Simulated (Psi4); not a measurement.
**H2 (hydrogen) at TPSSh/aug-cc-pVTZ**

Aim: the vertical singlet–triplet gap of H2 (hydrogen) at TPSSh/aug-cc-pVTZ, from 2 runs. Input form: a Python script.

The results are computed with Psi4 1.11.

1 further run of the same task is left out (set aside as unsound or not needed).

**Experimental background.**

H₂ is two protons held by a single σ bond made of one electron pair, and its light nuclei make zero-point motion and isotopic mass matter in almost every measured energy. Coulomb explosion imaging of a supersonic jet gives an equilibrium distance of 1.34 a.u., from a Morse fit to the measured potential [9]. This is unusually short against the accepted value of about 1.4 a.u. and is a poor test of a calculated bond length.

The strength of the bond has been measured very precisely in D₂. Laser spectroscopy of a supersonic beam gives an adiabatic ionization energy of 124745.39374 ± 0.00003 cm⁻¹ between rovibrational ground levels, and a thermochemical cycle then gives D₀ = 36748.36228 ± 0.00003 cm⁻¹ for the centroid of the N = 0 level [5]. The static well depth of D₂ is greater than D₀ by the zero-point energy, roughly 0.19 eV. The static adiabatic ionization energy lies above the measured one by roughly 0.09 eV, because the ion is more weakly bound and has less zero-point energy.

Rotation of H₂ appears in the Raman spectrum of para-enriched gas at about 3 bar and room temperature, with lines at 355 (J = 0→2), 586 (1→3), 812 (2→4) and 1032 cm⁻¹ (3→5) [6]. High in the ground-state well, the v = 11 levels of H₂ with J = 1, 3, 4 and 5 lie at 32937.7554 ± 0.0016, 33186.4791 ± 0.0016, 33380.1025 ± 0.0033 and 33615.5371 ± 0.0018 cm⁻¹ above v = 0, J = 0; they were extracted from two-photon EF–X transitions using known EF level energies [7]. They test the anharmonic part of the potential, not a harmonic frequency.

Electronic excitation weakens the bond. In VUV absorption of D₂, the B state has its v = 0 and v = 1 levels (J = 0) at 90633.47 and 91575.79 cm⁻¹ above the ground level, each ± 0.03 cm⁻¹ [4], a much smaller vibrational spacing than in the ground state. The C ¹Πᵤ⁻ level with v = 0, J = 1 lies at 99424.672 ± 0.006 cm⁻¹, an earlier laser value quoted in [4]. The Q(1) line of the D–X (0,0) band of D₂ is at 113162.66 ± 0.06 cm⁻¹ [8].

Electron energy loss shows broader envelopes. Fits averaged over beam energies of 14–25 keV put the main excitation peak at 12.67 ± 0.02 eV in H₂ and 12.80 ± 0.04 eV in D₂, for gas at about 30 K [2]. A fit with three excitation peaks at 18.6 keV, on gas with 96 % D₂, gives 11.793 ± 0.020, 12.730 ± 0.005 and 14.875 ± 0.011 eV [3]. The two D₂ values near 12.8 eV are not the same quantity: the first is the only excitation peak in its fit, the second is one of three.

The closed shell interacts only weakly with rare gases. At room temperature, the second virial coefficient of the deuteron shielding of dilute D₂, after subtraction of an estimated bulk susceptibility term, is −0.55 ± 0.20 in He, 0.27 ± 0.09 in Ne and −3.78 ± 0.62 ppm mL/mol in Ar [1]. The Ne value is a small difference of two large terms and is opposite in sign to the calculated −0.38 ppm mL/mol, so its sign is not secure.

Sources

[1] "Weak intermolecular interactions in gas-phase NMR" (2011, arXiv:1107.5261)
[2] "Electron scattering on hydrogen and deuterium molecules at 14-25 keV by the "Troitsk nu-mass" experiment" (2016, arXiv:1603.04243)
[3] "Precision measurement of the electron energy-loss function in tritium and deuterium gas for the KATRIN experiment" (2021, arXiv:2105.06930)
[4] "VUV Fourier-transform absorption study of the Lyman and Werner bands in D2" (2012, arXiv:1204.3024)
[5] "Improved Ionization and Dissociation Energies of the Deuterium Molecule" (2022, arXiv:2202.00532)
[6] "Reconversion of Parahydrogen Gas in Surfactant-Coated Glass NMR Tubes" (2023, doi:10.3390/molecules28052329)
[7] "Precision measurements and test of molecular theory in highly excited vibrational states of H2 (v = 11)" (2016, doi:10.1007/s00340-016-6570-1)
[8] "VUV Spectroscopic Study of the D^1\Pi State of Molecular Deuterium" (2013, arXiv:1301.0415)
[9] "Determination of the He-He, Ne-Ne, Ar-Ar, and H$_{2}$ interaction potential by wave function imaging" (2018, arXiv:1802.02787)

This is context; the session makes no direct comparison.

## 1. Starting point

H2 has 2 atoms, charge 0, and is taken as a singlet. SMILES: `[H][H]`. The coordinates come from a PBE0-D4/def2-TZVP relaxation.

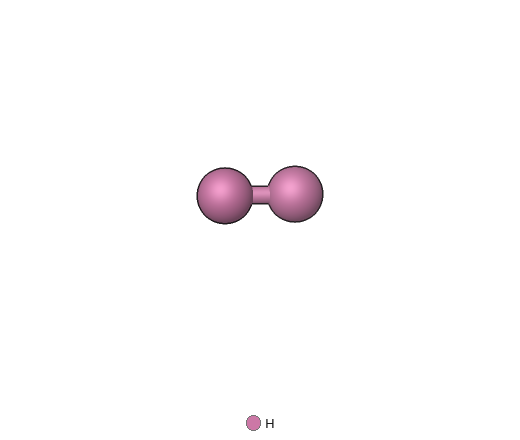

Viewed from a chosen angle; hydrogen pink.

## 2. A single-point energy at TPSSh/aug-cc-pVTZ

The input, h2.xyz:

```xyz
2
H2
H      0.319300    -0.099200     0.165500
H     -0.319300     0.099200    -0.165500
```

The input, job.py:

```python
import psi4

psi4.set_memory('1600 MB')
psi4.set_num_threads(1)
psi4.core.set_output_file('output.dat', False)

with open('h2.xyz') as f:
    atoms = ''.join(f.readlines()[2:])
m = psi4.geometry('0 1\n' + atoms + 'symmetry c1\nno_reorient\nno_com')

options = {'puream': True, 'e_convergence': 1e-09, 'd_convergence': 1e-08, 'scf_type': 'pk', 'dft_radial_points': 99, 'dft_spherical_points': 590}
psi4.set_options(options)

E = psi4.energy("tpssh/aug-cc-pVTZ")
print(f'tpssh/aug-cc-pVTZ energy: {E:.10f} Eh')
for k, v in sorted(psi4.core.scalar_variables().items()):
    print(f'{k:45s} {v:18.10f}')
```

Command:

```console
python job.py
```

output.dat:

```text
[...]
  Running in c1 symmetry.
[...]
  Nuclear repulsion =    0.709214241018519
[...]
  Multiplicity = 1
[...]
  Nalpha       = 1
  Nbeta        = 1
[...]
    Number of basis functions: 46
[...]
   @RKS iter   1:    -1.17424516446236   -2.44736e-01   1.84292e-03 DIIS/ADIIS
[...]
   @RKS iter  23:    -1.17930367050144   -9.85878e-14   4.97501e-09 DIIS
[...]
    Orbital Energies [Eh]
    ---------------------
    Doubly Occupied:
       1A     -0.415791
    Virtual:
       2A      0.024008     3A      0.025971     4A      0.129217
       5A      0.129220     6A      0.129702     7A      0.222429
       8A      0.238443     9A      0.238444    10A      0.322111
      11A      0.364481    12A      0.656380    13A      0.656406
      14A      0.696490    15A      0.770643    16A      0.770650
      17A      0.774656    18A      0.818435    19A      0.818504
      20A      0.930908    21A      0.930940    22A      0.946003
      23A      0.946019    24A      0.987311    25A      1.335338
[...]
  @RKS Final Energy:    -1.17930367050144
   => Energetics <=
    Nuclear Repulsion Energy =              0.7092142410185192
    One-Electron Energy =                  -2.5023612591181239
    Two-Electron Energy =                   1.2551213988088632
    DFT Exchange-Correlation Energy =      -0.6412780512107005
    Empirical Dispersion Energy =           0.0000000000000000
    VV10 Nonlocal Energy =                  0.0000000000000000
    Total Energy =                         -1.1793036705014419
[...]
 Multipole Moments:
 ------------------------------------------------------------------------------------
     Multipole            Electronic (a.u.)      Nuclear  (a.u.)        Total (a.u.)
 ------------------------------------------------------------------------------------
 L = 1.  Multiply by 2.5417464519 to convert [e a0] to [Debye]
 Dipole X            :          0.0000000            0.0000000            0.0000000
 Dipole Y            :         -0.0000000            0.0000000           -0.0000000
 Dipole Z            :          0.0000000            0.0000000            0.0000000
 Magnitude           :                                                    0.0000001
[...]
```

The script printed:

```text
tpssh/aug-cc-pVTZ energy: -1.1793036705 Eh
CURRENT ENERGY                                     -1.1793036705
CURRENT REFERENCE ENERGY                           -1.1793036705
DD SOLVATION ENERGY                                 0.0000000000
DFT FUNCTIONAL TOTAL ENERGY                        -1.1793036705
DFT TOTAL ENERGY                                   -1.1793036705
DFT VV10 ENERGY                                     0.0000000000
DFT XC ENERGY                                      -0.6412780512
GRID ELECTRONS ALPHA                                1.0000000035
GRID ELECTRONS BETA                                 1.0000000035
GRID ELECTRONS TOTAL                                2.0000000069
NUCLEAR REPULSION ENERGY                            0.7092142410
ONE-ELECTRON ENERGY                                -2.5023612591
PCM POLARIZATION ENERGY                             0.0000000000
PE ENERGY                                           0.0000000000
SCF ITERATION ENERGY                               -1.1793036705
SCF ITERATIONS                                     23.0000000000
SCF TOTAL ENERGY                                   -1.1793036705
TWO-ELECTRON ENERGY                                 1.2551213988
XC GRID RADIAL POINTS                              99.0000000000
XC GRID SPHERICAL POINTS                          590.0000000000
XC GRID TOTAL POINTS                           114122.0000000000
```

Wall time 11 s (1 thread of Intel Xeon 6975P-C (Granite Rapids), shared host); peak memory 0.6 GiB.

## 3. The triplet: energy and gradient at UTPSSh/aug-cc-pVTZ

The input, h2.py:

```python
import psi4

psi4.set_memory(1600000000)
psi4.set_num_threads(1)
psi4.core.set_output_file('run.log', False)

geom = psi4.geometry("""
0 3
H      0.319300    -0.099200     0.165500
H     -0.319300     0.099200    -0.165500
symmetry c1
""")

options = {'reference': 'uks', 'puream': True, 'e_convergence': 1e-09, 'd_convergence': 1e-08, 'scf_type': 'pk', 'dft_radial_points': 99, 'dft_spherical_points': 590, 'maxiter': 200}
psi4.set_options(options)

result, w = psi4.gradient('tpssh/aug-cc-pVTZ', return_wfn=True)
psi4.oeprop(w, 'MULLIKEN_CHARGES', 'DIPOLE', 'MAYER_INDICES')
print('gradient / Eh bohr^-1')
print(result.np.round(6))
print(f'energy = {w.energy():.10f} Eh')
```

Command:

```console
python h2.py
```

run.log, cut to the lines that bear on the results:

```text
[...]
  Running in c1 symmetry.
[...]
  Nuclear repulsion =    0.709214241018519
[...]
  Multiplicity = 3
[...]
  Nalpha       = 2
  Nbeta        = 0
[...]
    Number of basis functions: 46
[...]
   @UKS iter   1:    -0.78345015106211    1.46059e-01   2.04660e-03 DIIS/ADIIS
[...]
   @UKS iter   7:    -0.79484255351768   -6.04738e-13   1.97949e-09 DIIS
[...]
   @S^2 Observed:                2.000000000E+00
[...]
  @UKS Final Energy:    -0.79484255351768
   => Energetics <=
    Nuclear Repulsion Energy =              0.7092142410185193
    One-Electron Energy =                  -1.8426304707630892
    Two-Electron Energy =                   0.9098068918382275
    DFT Exchange-Correlation Energy =      -0.5712332156113420
    Empirical Dispersion Energy =           0.0000000000000000
    VV10 Nonlocal Energy =                  0.0000000000000000
    Total Energy =                         -0.7948425535176845
[...]
  -Total Gradient:
     Atom            X                  Y                   Z
    ------   -----------------  -----------------  -----------------
       1       -0.263293610024    -0.000000000000     0.000000000000
       2        0.263293610024     0.000000000000    -0.000000000000
[...]
 Multipole Moments:
 ------------------------------------------------------------------------------------
     Multipole            Electronic (a.u.)      Nuclear  (a.u.)        Total (a.u.)
 ------------------------------------------------------------------------------------
 L = 1.  Multiply by 2.5417464519 to convert [e a0] to [Debye]
 Dipole X            :          0.0000000            0.0000000            0.0000000
 Dipole Y            :          0.0000000            0.0000000            0.0000000
 Dipole Z            :          0.0000000            0.0000000            0.0000000
 Magnitude           :                                                    0.0000000
[...]
  Mulliken Charges: (a.u.)
   Center  Symbol    Alpha    Beta     Spin     Total
       1     H     1.00000  0.00000  1.00000 -0.00000
       2     H     1.00000  0.00000  1.00000  0.00000
   Total alpha =  2.00000, Total beta =  0.00000, Total charge = -0.00000
  Mayer Bond Indices:
  Total Bond Index:
  Irrep: 1 Size: 2 x 2
                 1                   2
[...]
```

The script printed:

```text
gradient / Eh bohr^-1
[[-0.263294 -0.        0.      ]
 [ 0.263294  0.       -0.      ]]
energy = -0.7948425535 Eh
```

It took 7.8 s on 1 thread of Intel Xeon 6975P-C (Granite Rapids), shared host; peak memory 0.59 GiB.

## 4. Outcome

At TPSSh/aug-cc-pVTZ:

| quantity | value |
| --- | --- |
| singlet: total energy | -1.17930 Eh |
| singlet: dipole moment | 0.00 D |
| singlet: HOMO energy | -11.31 eV |
| singlet: LUMO energy | 0.65 eV |
| singlet: HOMO–LUMO gap | 11.97 eV |
| triplet: total energy | -0.79484 Eh |
| triplet: dipole moment | 0.00 D |
| triplet: HOMO energy (highest over α and β) | -2.90 eV |
| triplet: ⟨S²⟩ | 2.000 |
| triplet: largest force on an atom | 13.539 eV/Å |
| vertical energy of the triplet above the singlet | 10.462 eV |

At this shape the triplet lies 10.46 eV (1009 kJ/mol) above the singlet.
